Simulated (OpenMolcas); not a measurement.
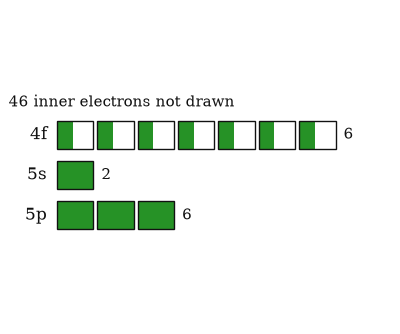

The outer shells of the leading configuration of the lowest level: a box for each of the 2l + 1 orbitals, shaded by the share of the shell that is filled, with the electron count at the right.

# Eu³⁺: multiconfigurational calculation (part 1 of 2)

System: Eu³⁺, among 6 point charges of −1.5 e at 2.46 Å, octahedron (Oh), whose field is part of the energies.
Method: state-averaged CASSCF, active space 6 electrons in the shell 4f, basis ANO-RCC-VDZP, DKH2 scalar Hamiltonian, spin-orbit coupling by RASSI with atomic mean-field integrals (OpenMolcas).

### The program's output (extracts)
```
--- SEWARD ---
Basis set label: EU.ANO-RCC...7S6P4D2F1G.

      Electronic valence basis set:
      ------------------
      Associated Effective Charge  63.000000 au
      Associated Actual Charge     63.000000 au
      Nuclear Model: Point charge

      Shell  nPrim  nBasis  Cartesian Spherical Contaminant
         s      25       7        X
         p      22       6        X
         d      15       4                 X
         f      11       2                 X
         g       4       1                 X
                  Relativistic Douglas-Kroll-Hess integrals:
                    - DKH order of Hamiltonian: 2
                    - DKH order of Properties : 0
                  Atomic mean-field integrals
--- RASSCF ---
Wave function specifications:
      -----------------------------

      Number of closed shell electrons          54
      Number of electrons in active shells       6
      Max number of holes in RAS1 space          0
      Max nr of electrons in RAS3 space          0
      Number of inactive orbitals               27
      Number of active orbitals                  7
      Number of secondary orbitals              34
      Spin quantum number                      3.0
      State symmetry                             1
Orbital specifications:
      -----------------------

      Symmetry species                           1   2
                                                ag  au
      Frozen orbitals                            0   0
      Inactive orbitals                         15  12
      Active orbitals                            0   7
      RAS1 orbitals                              0   0
      RAS2 orbitals                              0   7
      RAS3 orbitals                              0   0
      Secondary orbitals                        21  13
      Deleted orbitals                           0   0
      Number of basis functions                 36  32
      Number of CSFs                             7
      Number of root(s) required                 7
      Iter CI   SX   CI       RASSCF       Energy    max ROT     max BLB   max BLB  Level Ln srch  Step   QN
          iter iter root      energy       change     param      element    value   shift minimum  type update
 Nr of preliminary CI iterations:   1
      Total energies have been shifted. Add               -10000.00 au
        1   1    8    0  -839.17606782    0.00E+00  -9.42E-02   10  23 2 -2.99E-01*  0.00   0.00    SX    NO
        2   1    8    0  -839.28379825   -1.08E-01* -7.35E-02   13  26 1 -1.49E-01*  0.27   0.00    SX    NO
        3   1    8    0  -839.31445480   -3.07E-02*  5.15E-02    9  25 2  1.03E-01*  0.00   0.00    SX    NO
        4   1    8    0  -839.32184008   -7.39E-03*  4.13E-02   12  25 2  7.57E-02*  0.19   0.00    SX    NO
        5   1    8    0  -839.32869918   -6.86E-03* -1.59E-02    9  25 2  5.85E-02*  0.03   0.58    LS   YES
        6   1    7    0  -839.33692736   -8.23E-03* -2.39E-03    9  25 2  7.08E-03*  0.09   1.10    QN   YES
        7   1    6    0  -839.33699455   -6.72E-05* -1.65E-03   16  22 2  6.19E-04*  0.10   0.96    QN   YES
        8   1    6    0  -839.33699536   -8.06E-07* -7.28E-04   16  22 2 -4.60E-04*  0.10   0.56    LS   YES
        9   1    6    0  -839.33699675   -1.39E-06* -2.82E-05    8  24 2 -1.45E-04*  0.10   1.00    QN   YES
       10   1    4    0  -839.33699677   -2.45E-08*  5.39E-06   12  29 2  7.96E-06   0.10   1.03    QN   YES
       11   1    4    0  -839.33699677   -2.66E-10   1.52E-06   12  29 2  1.64E-06   0.10   1.24    QN   YES
      Convergence after 11 iterations
       12   1    4    0  -839.33699677   -2.36E-11   1.52E-06   12  25 2 -1.85E-07   0.10   1.24    QN   YES
      Natural orbitals and occupation numbers for root  1
      sym 2:   1.000000   1.000000   0.000000   1.000000   1.000000   1.000000   1.000000
      Natural orbitals and occupation numbers for root  2
      sym 2:   1.000000   1.000000   0.000000   1.000000   1.000000   1.000000   1.000000
      Natural orbitals and occupation numbers for root  3
      sym 2:   1.000000   1.000000   1.000000   0.000000   1.000000   1.000000   1.000000
::    RASSCF root number  1 Total energy: -10839.33777417
::    RASSCF root number  2 Total energy: -10839.33777417
::    RASSCF root number  3 Total energy: -10839.33777417
::    RASSCF root number  4 Total energy: -10839.33667211
::    RASSCF root number  5 Total energy: -10839.33667211
::    RASSCF root number  6 Total energy: -10839.33667211
::    RASSCF root number  7 Total energy: -10839.33563855
--- RASSCF ---
Wave function specifications:
      -----------------------------

      Number of closed shell electrons          54
      Number of electrons in active shells       6
      Max number of holes in RAS1 space          0
      Max nr of electrons in RAS3 space          0
      Number of inactive orbitals               27
      Number of active orbitals                  7
      Number of secondary orbitals              34
      Spin quantum number                      2.0
      State symmetry                             1
Orbital specifications:
      -----------------------

      Symmetry species                           1   2
                                                ag  au
      Frozen orbitals                            0   0
      Inactive orbitals                         15  12
      Active orbitals                            0   7
      RAS1 orbitals                              0   0
      RAS2 orbitals                              0   7
      RAS3 orbitals                              0   0
      Secondary orbitals                        21  13
      Deleted orbitals                           0   0
      Number of basis functions                 36  32
      Number of CSFs                           140
      Number of root(s) required               140
      Iter CI   SX   CI       RASSCF       Energy    max ROT     max BLB   max BLB  Level Ln srch  Step   QN
          iter iter root      energy       change     param      element    value   shift minimum  type update
 Nr of preliminary CI iterations:   1
        1   1    0    0-10839.11357101    0.00E+00   0.00E+00   14  27 2 -1.74E-02*  0.00   0.00    SX    NO
      Natural orbitals and occupation numbers for root  1
      sym 2:   0.927666   0.922655   0.895176   0.771709   0.774668   0.824593   0.883533
      Natural orbitals and occupation numbers for root  2
      sym 2:   0.931670   0.928662   0.876986   0.774090   0.887859   0.777565   0.823169
      Natural orbitals and occupation numbers for root  3
      sym 2:   0.775653   0.888739   0.774445   0.930987   0.824241   0.927940   0.877995
::    RASSCF root number  1 Total energy: -10839.22647560
::    RASSCF root number  2 Total energy: -10839.22647560
::    RASSCF root number  3 Total energy: -10839.22647560
::    RASSCF root number  4 Total energy: -10839.22616406
::    RASSCF root number  5 Total energy: -10839.22616406
::    RASSCF root number  6 Total energy: -10839.21132213
::    RASSCF root number  7 Total energy: -10839.21132213
::    RASSCF root number  8 Total energy: -10839.21132213
::    RASSCF root number  9 Total energy: -10839.21121623
::    RASSCF root number 10 Total energy: -10839.21121623
::    RASSCF root number 11 Total energy: -10839.21090293
::    RASSCF root number 12 Total energy: -10839.21090293
::    RASSCF root number 13 Total energy: -10839.21090293
::    RASSCF root number 14 Total energy: -10839.21044957
::    RASSCF root number 15 Total energy: -10839.21044957
::    RASSCF root number 16 Total energy: -10839.21044957
::    RASSCF root number 17 Total energy: -10839.20950155
::    RASSCF root number 18 Total energy: -10839.20950155
::    RASSCF root number 19 Total energy: -10839.20945248
::    RASSCF root number 20 Total energy: -10839.20945248
::    RASSCF root number 21 Total energy: -10839.20945248
::    RASSCF root number 22 Total energy: -10839.20937153
::    RASSCF root number 23 Total energy: -10839.20504902
::    RASSCF root number 24 Total energy: -10839.20485699
::    RASSCF root number 25 Total energy: -10839.20485699
::    RASSCF root number 26 Total energy: -10839.20485699
::    RASSCF root number 27 Total energy: -10839.20471081
::    RASSCF root number 28 Total energy: -10839.20471081
::    RASSCF root number 29 Total energy: -10839.20412551
::    RASSCF root number 30 Total energy: -10839.20412551
--- RASSCF ---
Wave function specifications:
      -----------------------------

      Number of closed shell electrons          54
      Number of electrons in active shells       6
      Max number of holes in RAS1 space          0
      Max nr of electrons in RAS3 space          0
      Number of inactive orbitals               27
      Number of active orbitals                  7
      Number of secondary orbitals              34
      Spin quantum number                      1.0
      State symmetry                             1
Orbital specifications:
      -----------------------

      Symmetry species                           1   2
                                                ag  au
      Frozen orbitals                            0   0
      Inactive orbitals                         15  12
      Active orbitals                            0   7
      RAS1 orbitals                              0   0
      RAS2 orbitals                              0   7
      RAS3 orbitals                              0   0
      Secondary orbitals                        21  13
      Deleted orbitals                           0   0
      Number of basis functions                 36  32
      Number of CSFs                           588
      Number of root(s) required               162
      Iter CI   SX   CI       RASSCF       Energy    max ROT     max BLB   max BLB  Level Ln srch  Step   QN
          iter iter root      energy       change     param      element    value   shift minimum  type update
 Nr of preliminary CI iterations:   1
        1   1    0    0-10839.10601673    0.00E+00   0.00E+00   14  27 2 -1.91E-02*  0.00   0.00    SX    NO
      Natural orbitals and occupation numbers for root  1
      sym 2:   0.870132   0.859007   0.845169   0.842034   0.869921   0.868532   0.845206
      Natural orbitals and occupation numbers for root  2
      sym 2:   0.866490   0.860090   0.844313   0.844977   0.872056   0.869655   0.842418
      Natural orbitals and occupation numbers for root  3
      sym 2:   0.866504   0.860079   0.842414   0.844323   0.869660   0.872042   0.844979
::    RASSCF root number  1 Total energy: -10839.13288663
::    RASSCF root number  2 Total energy: -10839.13288663
::    RASSCF root number  3 Total energy: -10839.13288663
::    RASSCF root number  4 Total energy: -10839.12765470
::    RASSCF root number  5 Total energy: -10839.12765470
::    RASSCF root number  6 Total energy: -10839.12765470
::    RASSCF root number  7 Total energy: -10839.12763729
::    RASSCF root number  8 Total energy: -10839.12763729
::    RASSCF root number  9 Total energy: -10839.12763729
::    RASSCF root number 10 Total energy: -10839.12758850
::    RASSCF root number 11 Total energy: -10839.12753278
::    RASSCF root number 12 Total energy: -10839.12753278
::    RASSCF root number 13 Total energy: -10839.12753278
::    RASSCF root number 14 Total energy: -10839.12752023
::    RASSCF root number 15 Total energy: -10839.12752023
::    RASSCF root number 16 Total energy: -10839.12751054
::    RASSCF root number 17 Total energy: -10839.12751054
::    RASSCF root number 18 Total energy: -10839.12751054
::    RASSCF root number 19 Total energy: -10839.12726912
::    RASSCF root number 20 Total energy: -10839.12726912
::    RASSCF root number 21 Total energy: -10839.12726912
::    RASSCF root number 22 Total energy: -10839.12725282
::    RASSCF root number 23 Total energy: -10839.12725282
::    RASSCF root number 24 Total energy: -10839.12723821
::    RASSCF root number 25 Total energy: -10839.12723821
::    RASSCF root number 26 Total energy: -10839.12723821
::    RASSCF root number 27 Total energy: -10839.12352045
::    RASSCF root number 28 Total energy: -10839.12346255
::    RASSCF root number 29 Total energy: -10839.12346255
::    RASSCF root number 30 Total energy: -10839.12346255
```

(Continued in part 2.) Outcome of the run: converged.

Time and hardware: the OpenMolcas run behind this took 53 s of wall time on one thread of Arm Neoverse V2. Command: `OMP_NUM_THREADS=1 MOLCAS_MEM=2252 MOLCAS_PROJECT=a pymolcas a.inp > a.log`. The host was shared with other jobs, which can slow a run.
